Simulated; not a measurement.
# SbH₂+ (triplet): one geometry, many settings at scale of all distances = 1.277

What do other methods and options give for SbH₂+ (triplet) at this geometry, and how long do they take?

Program: an electronic-structure code, Gaussian basis. Level of theory: the settings change from run to run. These are calculated values, not measurements.

23 further runs of the same task are left out: 19 that didn't finish, 4 set aside as unsound or not needed.

## 1. The geometry

The geometry derives from a PBE0/def2-TZVP stationary point (not a proven minimum). All distances are scaled together. No spin-orbit coupling is included. Elements past krypton take def2 core potentials.

3 atoms, charge 1, spin multiplicity 3.

Atoms are counted from 1 here; the program's logs count them from 0.

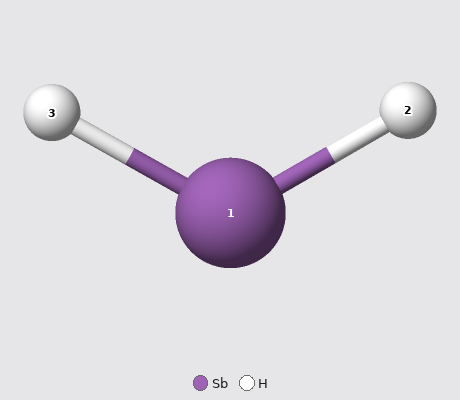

The structure; antimony purple, hydrogen white; atoms are numbered from 1 in the order of the file.

## 2. CCSD/def2-SVP

Input file in.yaml:

```yaml
crystal:
  periodic: [false, false, false]
  atoms:
    - {symbol: Sb, position_ang: [0.000000, -0.017416, 0.000000]}
    - {symbol: H, position_ang: [0.000000, 1.051917, -1.875661]}
    - {symbol: H, position_ang: [0.000000, 1.051917, 1.875661]}
basis:
  gaussian: {orbitals: def2-SVP}
total_charge: 1
magnetization: {spin_polarized: true, initial_magnetization: 2}
hamiltonian: {xc: {name: B3LYP}}
correlation: {method: ccsd, electrons: valence}
```

Launch:

```bash
$ dft run in.yaml --threads 1 --pin off --events-out ev --progress --plain --max-ram 2393MiB
```

Standard output, cut to the lines that bear on the results:

```text
Functional definition: B3LYP
  name "B3LYP"
  cite "Stephens, Devlin, Chabalowski & Frisch, J. Phys. Chem. 98, 11623 (1994) doi:10.1021/j100096a001"
  cite "Becke, Phys. Rev. A 38, 3098 (1988) doi:10.1103/PhysRevA.38.3098"
  cite "Lee, Yang & Parr, Phys. Rev. B 37, 785 (1988) doi:10.1103/PhysRevB.37.785"
  cite "Vosko, Wilk & Nusair, Can. J. Phys. 58, 1200 (1980) doi:10.1139/p80-159"
[...]
436 factors; integrals over basis functions are off by at most 6.2e-4 eV
[...]
mean field -6560.10989479 eV, -241.0795920314 hartree, gradient 6.2e-6 eV, S^2 2.018394; 2 other end points of the search recorded, 0 dependent functions left out
4 core orbitals not correlated: weight in the atoms' cores, before any rotation towards them, 1.000 or more for the frozen orbitals, at most 0.000 for the correlated occupied ones
reference -6530.30308393 eV, -239.9842119361 hartree; 9, 7 occupied and 23, 25 virtual orbitals, 436 factors
second order -2.71686292 eV of doubles, -0.27220135 eV of singles
cycle   1  -3.32881657 eV  change   -3.4e-1 eV  update   7.2e-2
[...]
cycle  12  -3.62745046 eV  change    3.2e-8 eV  update   9.5e-6
Total energy: -6533.93053439 eV, -240.1175182818 hartree
```

It took 8 s on 1 thread of Intel Xeon at 2.50GHz, shared host.

From the report: ⟨S²⟩ of the determinant 2.018 (pure triplet: 2.00); correlation -3.6275 eV; T1 0.021; largest double amplitude 0.14. The orbitals are Kohn-Sham ones, so correlation energy and T1 don't compare with those on Hartree-Fock orbitals.

## 3. CISD/def2-SVPD

Input file in.yaml:

```yaml
crystal:
  periodic: [false, false, false]
  atoms:
    - {symbol: Sb, position_ang: [0.000000, -0.017416, 0.000000]}
    - {symbol: H, position_ang: [0.000000, 1.051917, -1.875661]}
    - {symbol: H, position_ang: [0.000000, 1.051917, 1.875661]}
basis:
  gaussian: {orbitals: def2-SVPD}
total_charge: 1
magnetization: {spin_polarized: false, initial_magnetization: 2}
correlation: {active_space: {ras: {orbitals: [2, 2, 35], electrons: 6, max_holes: 2, max_particles: 2}, fixed_orbitals: true}}
output: {forces: true}
```

Same command.

Standard output, cut to the lines that bear on the results:

```text
Functional definition: HF
  name "HF"
  cite "Fock, Z. Phys. 61, 126 (1930) doi:10.1007/BF01340294"
  parent pbe
[...]
573 factors; integrals over basis functions are off by at most 3.7e-4 eV
[...]
mean field -6530.50511570 eV, -239.9916364665 hartree, gradient 2.2e-6 eV, S^2 2.000000; 2 other end points of the search recorded, 0 dependent functions left out
reference -6530.50511570 eV, -239.9916364665 hartree; 13, 11 occupied and 35, 37 virtual orbitals, 573 factors
state -6533.45370751 eV, -240.0999952169 hartree
[...]
Total energy: -6533.45370751 eV, -240.0999952169 hartree
Atom 0 at     0.000000    -0.017416     0.000000 Å, force     0.000000     2.159018     0.000000 eV/Å
Atom 1 at     0.000000     1.051917    -1.875661 Å, force     0.000000    -1.079509     1.966136 eV/Å
Atom 2 at     0.000000     1.051917     1.875661 Å, force    -0.000000    -1.079509    -1.966136 eV/Å
Dipole moment:     0.000000     0.116992    -0.000000 e Å
```

Wall time 11 s (1 thread of Intel Xeon at 2.50GHz, shared host).

From the report: 12,456 determinants.

## 4. NEVPT2(4,9)/def2-SVP

Input file in.yaml:

```yaml
crystal:
  periodic: [false, false, false]
  atoms:
    - {symbol: Sb, position_ang: [0.000000, -0.017416, 0.000000]}
    - {symbol: H, position_ang: [0.000000, 1.051917, -1.875661]}
    - {symbol: H, position_ang: [0.000000, 1.051917, 1.875661]}
basis:
  gaussian: {orbitals: def2-SVP}
total_charge: 1
magnetization: {spin_polarized: false, initial_magnetization: 2}
correlation: {method: sc_nevpt2, electrons: outside_noble_gas, active_space: {window: {electrons: 4, orbitals: 9}}}
accuracy: high
output: {forces: true}
```

Launched as before.

Standard output, cut to the lines that bear on the results:

```text
Functional definition: HF
  name "HF"
  cite "Fock, Z. Phys. 61, 126 (1930) doi:10.1007/BF01340294"
  parent pbe
[...]
804 factors; integrals over basis functions are off by at most 2.8e-9 eV
[...]
mean field -6530.43932213 eV, -239.9892185974 hartree, gradient 3.5e-8 eV, S^2 2.000000; 2 other end points of the search recorded, 0 dependent functions left out
reference -6530.43932213 eV, -239.9892185974 hartree; 13, 11 occupied and 23, 25 virtual orbitals, 804 factors
state -6531.95761381 eV, -240.0450147875 hartree
state -6531.95761381 eV, -240.0450147875 hartree; corrected -6533.17735836 eV, -240.0898395731 hartree
[...]
Total energy: -6533.17735836 eV, -240.0898395731 hartree
Atom 0 at     0.000000    -0.017416     0.000000 Å, force     0.000000     2.070427    -0.000000 eV/Å
Atom 1 at     0.000000     1.051917    -1.875661 Å, force    -0.000000    -1.035213     1.878032 eV/Å
Atom 2 at     0.000000     1.051917     1.875661 Å, force     0.000000    -1.035213    -1.878032 eV/Å
Dipole moment:    -0.000000     0.137210    -0.000000 e Å
```

It took 21 s on 1 thread of Intel Xeon at 2.50GHz, shared host.

From the report: 320 determinants; active occupations 1.84, 1.00, 0.99, 0.08, 0.07, 0.00, 0.00, 0.00, 0.00.

## 5. NEVPT2(2,8)/def2-SVP

in.yaml: that of step 4 with these lines changed.

```diff
@@ -10,3 +10,3 @@
 magnetization: {spin_polarized: false, initial_magnetization: 2}
-correlation: {method: sc_nevpt2, electrons: outside_noble_gas, active_space: {window: {electrons: 4, orbitals: 9}}}
+correlation: {method: sc_nevpt2, electrons: outside_noble_gas, active_space: {window: {electrons: 2, orbitals: 8}, states: [{multiplicity: 3, weights: [0.5, 0.5]}]}}
 accuracy: high
```

Same command.

Standard output, cut to the lines that bear on the results:

```text
Functional definition: HF
  name "HF"
  cite "Fock, Z. Phys. 61, 126 (1930) doi:10.1007/BF01340294"
  parent pbe
[...]
804 factors; integrals over basis functions are off by at most 2.8e-9 eV
[...]
mean field -6530.43932213 eV, -239.9892185974 hartree, gradient 3.5e-8 eV, S^2 2.000000; 2 other end points of the search recorded, 0 dependent functions left out
reference -6530.43932213 eV, -239.9892185974 hartree; 13, 11 occupied and 23, 25 virtual orbitals, 804 factors
state -6530.32293648 eV, -239.9849415038 hartree
state -6528.73389720 eV, -239.9265453874 hartree
state -6530.32293648 eV, -239.9849415038 hartree; corrected -6532.10618402 eV, -240.0504746423 hartree
state -6528.73389720 eV, -239.9265453874 hartree; corrected -6530.44067699 eV, -239.9892683876 hartree
[...]
WARN: the results are in doubt because the forces break the atoms' symmetry
Total energy: -6531.27343051 eV, -240.0198715150 hartree
Atom 0 at     0.000000    -0.017416     0.000000 Å, force    -0.000000     1.711109    -3.017733 eV/Å
Atom 1 at     0.000000     1.051917    -1.875661 Å, force     0.000000    -1.715774     2.431841 eV/Å
Atom 2 at     0.000000     1.051917     1.875661 Å, force    -0.000000     0.004665     0.585892 eV/Å
Dipole moment:     0.000000     0.091019     0.209250 e Å
In doubt: the forces break the atoms' symmetry
```

It took 24 s on 1 thread of Intel Xeon at 2.50GHz, shared host.

From the report: 30 determinants; active occupations (of the averaged states) 1.00, 0.50, 0.50, 0.00, 0.00, 0.00, 0.00, 0.00. Mind the lines of doubt at the end of the log.

## 6. HF/def2-SVP

Input file in.yaml:

```yaml
crystal:
  periodic: [false, false, false]
  atoms:
    - {symbol: Sb, position_ang: [0.000000, -0.017416, 0.000000]}
    - {symbol: H, position_ang: [0.000000, 1.051917, -1.875661]}
    - {symbol: H, position_ang: [0.000000, 1.051917, 1.875661]}
basis:
  gaussian: {orbitals: def2-SVP}
total_charge: 1
magnetization: {spin_polarized: true, initial_magnetization: 2}
hamiltonian: {xc: hf}
output: {forces: true, orbitals: {seedname: orbitals}}
```

The command is unchanged.

Standard output, cut to the lines that bear on the results:

```text
Functional definition: HF
  name "HF"
  cite "Fock, Z. Phys. 61, 126 (1930) doi:10.1007/BF01340294"
  parent pbe
[...]
436 factors; integrals over basis functions are off by at most 6.2e-4 eV
[...]
mean field -6530.77862266 eV, -240.0016876619 hartree, gradient 2.2e-5 eV, S^2 2.164833; 1 other end points of the search recorded, 0 dependent functions left out
[...]
reference -6530.77862266 eV, -240.0016876619 hartree; 13, 11 occupied and 23, 25 virtual orbitals, 436 factors
Total energy: -6530.77862266 eV, -240.0016876619 hartree
Atom 0 at     0.000000    -0.017416     0.000000 Å, force     0.000000     2.088267     0.000000 eV/Å
Atom 1 at     0.000000     1.051917    -1.875661 Å, force    -0.000000    -1.044133     1.883450 eV/Å
Atom 2 at     0.000000     1.051917     1.875661 Å, force    -0.000000    -1.044133    -1.883450 eV/Å
Dipole moment:    -0.000000     0.104156     0.000000 e Å
```

Wall time 4.1 s (1 thread of Intel Xeon at 2.50GHz, shared host).

From the report: ⟨S²⟩ of the determinant 2.165 (pure triplet: 2.00).

## 7. CCSDT(Q)/B on ROHF/def2-SVP

in.yaml: that of step 6 with these lines changed.

```diff
@@ -9,4 +9,3 @@
 total_charge: 1
-magnetization: {spin_polarized: true, initial_magnetization: 2}
-hamiltonian: {xc: hf}
-output: {forces: true, orbitals: {seedname: orbitals}}
+magnetization: {spin_polarized: false, initial_magnetization: 2}
+correlation: {method: ccsdt_q_b, electrons: outside_noble_gas, diis_vectors: 4}
```

Launched as before.

Standard output, cut to the lines that bear on the results:

```text
Functional definition: HF
  name "HF"
  cite "Fock, Z. Phys. 61, 126 (1930) doi:10.1007/BF01340294"
  parent pbe
[...]
758 factors; integrals over basis functions are off by at most 9.1e-8 eV
[...]
mean field -6530.43932212 eV, -239.9892185971 hartree, gradient 1.9e-6 eV, S^2 2.000000; 5 other end points of the search recorded, 0 dependent functions left out
[...]
determinant -6530.43932212 eV, -239.9892185971 hartree, with singles and doubles -6533.39868934 eV, -240.0979733366 hartree
determinant -6528.15870526 eV, -239.9054074734 hartree, with singles and doubles -6531.53416006 eV, -240.0294531494 hartree
determinant -6528.12978455 eV, -239.9043446568 hartree, with singles and doubles -6531.74155225 eV, -240.0370746718 hartree
determinant -6527.80665306 eV, -239.8924697938 hartree, with singles and doubles -6529.90533001 eV, -239.9695947491 hartree
9 core orbitals not correlated: weight in the atoms' cores, before any rotation towards them, 1.000 or more for the frozen orbitals, at most 0.000 for the correlated occupied ones
reference -6530.43932212 eV, -239.9892185971 hartree; 4, 2 occupied and 23, 25 virtual orbitals, 758 factors
second order -2.09080525 eV of doubles, -0.07753683 eV of singles
cycle   1  -2.63458538 eV  change   -4.6e-1 eV  update   8.4e-2
[...]
cycle  18  -3.11572422 eV  change   -2.8e-7 eV  update   4.6e-7
perturbative correction -0.00388775 eV, -0.0001428721 hartree
Total energy: -6533.55893409 eV, -240.1038622226 hartree
```

Run time: 22 s. Hardware: 1 thread of Intel Xeon at 2.50GHz, shared host.

From the report: correlation -3.1196 eV; T1 0.031; largest double amplitude 0.17.

## 8. CCSD on UHF/def2-SVPD

Input file in.yaml:

```yaml
crystal:
  periodic: [false, false, false]
  atoms:
    - {symbol: Sb, position_ang: [0.000000, -0.017416, 0.000000]}
    - {symbol: H, position_ang: [0.000000, 1.051917, -1.875661]}
    - {symbol: H, position_ang: [0.000000, 1.051917, 1.875661]}
basis:
  gaussian: {orbitals: def2-SVPD, point_charges: [{charge: -1.00, position_ang: [3.683, 0.177, -0.326]}]}
total_charge: 1
magnetization: {spin_polarized: true, initial_magnetization: 2}
correlation: {method: ccsd, electrons: outside_noble_gas}
scf: {lower_state_search: off}
```

Launched as before.

Standard output, cut to the lines that bear on the results:

```text
Functional definition: HF
  name "HF"
  cite "Fock, Z. Phys. 61, 126 (1930) doi:10.1007/BF01340294"
  parent pbe
[...]
573 factors; integrals over basis functions are off by at most 3.8e-4 eV
[...]
mean field -6534.69942835 eV, -240.1457746135 hartree, gradient 4.4e-6 eV, S^2 2.170519; 0 other end points of the search recorded, 0 dependent functions left out
9 core orbitals not correlated: weight in the atoms' cores, before any rotation towards them, 1.000 or more for the frozen orbitals, at most 0.000 for the correlated occupied ones
reference -6534.69942835 eV, -240.1457746135 hartree; 4, 2 occupied and 35, 37 virtual orbitals, 573 factors
second order -1.73482065 eV of doubles, -0.00000000 eV of singles
cycle   1  -2.18240821 eV  change   -4.5e-1 eV  update   8.6e-2
[...]
cycle  16  -2.73273828 eV  change    1.9e-6 eV  update   3.2e-6
Total energy: -6537.43216663 eV, -240.2462008931 hartree
Checks for a lower state left out: stability, starts, cluster_reference, orbital_swaps, neighbouring_geometries, increment
```

Run time: 4.9 s. Hardware: 1 thread of Intel Xeon at 2.50GHz, shared host.

From the report: ⟨S²⟩ of the determinant 2.171 (pure triplet: 2.00); correlation -2.7327 eV; T1 0.068; largest double amplitude 0.11.

## 9. NEVPT4(SD)(4,7)/def2-SVP

Input file in.yaml:

```yaml
crystal:
  periodic: [false, false, false]
  atoms:
    - {symbol: Sb, position_ang: [0.000000, -0.017416, 0.000000]}
    - {symbol: H, position_ang: [0.000000, 1.051917, -1.875661]}
    - {symbol: H, position_ang: [0.000000, 1.051917, 1.875661]}
basis:
  gaussian: {orbitals: def2-SVP}
total_charge: 1
magnetization: {spin_polarized: false, initial_magnetization: 2}
correlation: {method: fic_nevpt4_sd, electrons: outside_noble_gas, active_space: {window: {electrons: 4, orbitals: 7}}}
```

Same command.

Standard output:

```text
Functional definition: HF
  name "HF"
  cite "Fock, Z. Phys. 61, 126 (1930) doi:10.1007/BF01340294"
  parent pbe
  exchange = exact_x
  correlation = 0
436 factors; integrals over basis functions are off by at most 6.2e-4 eV
mean field evaluation 1: about -6530.1517 eV, gradient 5.5e0 eV
mean field evaluation 2: about -6530.1743 eV, gradient 5.5e0 eV
mean field evaluation 4: about -6530.4342 eV, gradient 4.7e-1 eV
mean field evaluation 8: about -6530.4393 eV, gradient 4.2e-3 eV
mean field evaluation 16: about -6530.3403 eV, gradient 2.3e-1 eV
mean field -6530.43929722 eV, -239.9892176822 hartree, gradient 1.9e-6 eV, S^2 2.000000; 2 other end points of the search recorded, 0 dependent functions left out
reference -6530.43929722 eV, -239.9892176822 hartree; 13, 11 occupied and 23, 25 virtual orbitals, 436 factors
state -6531.84020031 eV, -240.0406999210 hartree
state -6531.84020031 eV, -240.0406999210 hartree; corrected -6533.52389093 eV, -240.1025744103 hartree
Total energy: -6533.52389093 eV, -240.1025744103 hartree
```

Wall time 11 s (1 thread of Intel Xeon at 2.50GHz, shared host).

From the report: 110 determinants; active occupations 1.84, 1.00, 1.00, 0.08, 0.07, 0.00, 0.00.

## 10. CCSDT(Q)/B on UHF/def2-mTZVP

Input file in.yaml:

```yaml
crystal:
  periodic: [false, false, false]
  atoms:
    - {symbol: Sb, position_ang: [0.000000, -0.017416, 0.000000]}
    - {symbol: H, position_ang: [0.000000, 1.051917, -1.875661]}
    - {symbol: H, position_ang: [0.000000, 1.051917, 1.875661]}
basis:
  gaussian: {orbitals: def2-mTZVP}
total_charge: 1
magnetization: {spin_polarized: true, initial_magnetization: 2}
correlation: {method: ccsdt_q_b, electrons: outside_noble_gas}
```

Same command.

Standard output, cut to the lines that bear on the results:

```text
Functional definition: HF
  name "HF"
  cite "Fock, Z. Phys. 61, 126 (1930) doi:10.1007/BF01340294"
  parent pbe
[...]
845 factors; integrals over basis functions are off by at most 1.0e-7 eV
[...]
mean field -6530.85727928 eV, -240.0045782393 hartree, gradient 2.8e-6 eV, S^2 2.172272; 8 other end points of the search recorded, 0 dependent functions left out
determinant -6530.85727928 eV, -240.0045782393 hartree, with singles and doubles -6533.47894547 eV, -240.1009226949 hartree
determinant -6530.82481442 eV, -240.0033851778 hartree, with singles and doubles -6533.35815878 eV, -240.0964838661 hartree
determinant -6530.80195127 eV, -240.0025449728 hartree, with singles and doubles -6533.43097369 eV, -240.0991597645 hartree
determinant -6529.61956479 eV, -239.9590930709 hartree, with singles and doubles -6531.79598498 eV, -240.0390750377 hartree
[...]
determinant -6530.85727928 eV, -240.0045782393 hartree, with singles and doubles -6533.48013974 eV, -240.1009665837 hartree
determinant -6530.82481442 eV, -240.0033851778 hartree, with singles and doubles -6533.39865690 eV, -240.0979721446 hartree
determinant -6530.80195127 eV, -240.0025449728 hartree, with singles and doubles -6533.44744756 eV, -240.0997651683 hartree
9 core orbitals not correlated: weight in the atoms' cores, before any rotation towards them, 1.000 or more for the frozen orbitals, at most 0.000 for the correlated occupied ones
reference -6530.85727928 eV, -240.0045782393 hartree; 4, 2 occupied and 29, 31 virtual orbitals, 845 factors
second order -1.60454747 eV of doubles, -0.00000000 eV of singles
cycle   1  -2.04211113 eV  change   -4.4e-1 eV  update   8.9e-2
[...]
cycle  20  -2.77475877 eV  change    2.8e-7 eV  update   1.8e-7
perturbative correction -0.00410674 eV, -0.0001509199 hartree
Total energy: -6533.63614479 eV, -240.1066996634 hartree
```

Wall time 38 s (1 thread of Intel Xeon at 2.50GHz, shared host).

From the report: ⟨S²⟩ of the determinant 2.172 (pure triplet: 2.00); correlation -2.7789 eV; T1 0.073; largest double amplitude 0.14.

## 11. All runs side by side

Where basis and cores are those of an earlier FCI/def2-SVP run (-6533.5593 eV), and the state is the same kind, the miss against it is given. † marks a result that the program doubts.

```
                                          level         correlated  functions  energy (eV)  from FCI (meV)   time
              CCSD/def2-SVP (on B3LYP orbitals)            valence         36   -6533.9305                    8 s
                                 CISD/def2-SVPD  outside noble gas         48   -6533.4537                   11 s
                           NEVPT2(4,9)/def2-SVP  outside noble gas         36   -6533.1774           382.0   21 s
NEVPT2(2,8)/def2-SVP (mean of several states) †  outside noble gas         36   -6531.2734                   24 s
                                    HF/def2-SVP                            36   -6530.7786          2780.7  4.1 s
                    CCSDT(Q)/B on ROHF/def2-SVP  outside noble gas         36   -6533.5589             0.4   22 s
  CCSD on UHF/def2-SVPD (beside a point charge)  outside noble gas         48   -6537.4322                  4.9 s
                       NEVPT4(SD)(4,7)/def2-SVP  outside noble gas         36   -6533.5239            35.4   11 s
                   CCSDT(Q)/B on UHF/def2-mTZVP  outside noble gas         42   -6533.6361                   38 s
```

## 12. Outcome

| quantity | value |
| --- | --- |
| runs | 9 |
| quickest | HF/def2-SVP, 4.1 s |
| slowest | CCSDT(Q)/B on UHF/def2-mTZVP, 38 s |

**Reading.** Total energies in different bases, with other cores or another treatment of relativity can't be set against each other. CCSDT(Q)/B on UHF/def2-mTZVP took 9 times as long as HF/def2-SVP; the jobs differ in more than the method. Among the correlated runs with a miss given, it spans +0 to +382 meV. Hartree-Fock, CASSCF and CASCI lack dynamic correlation by design.
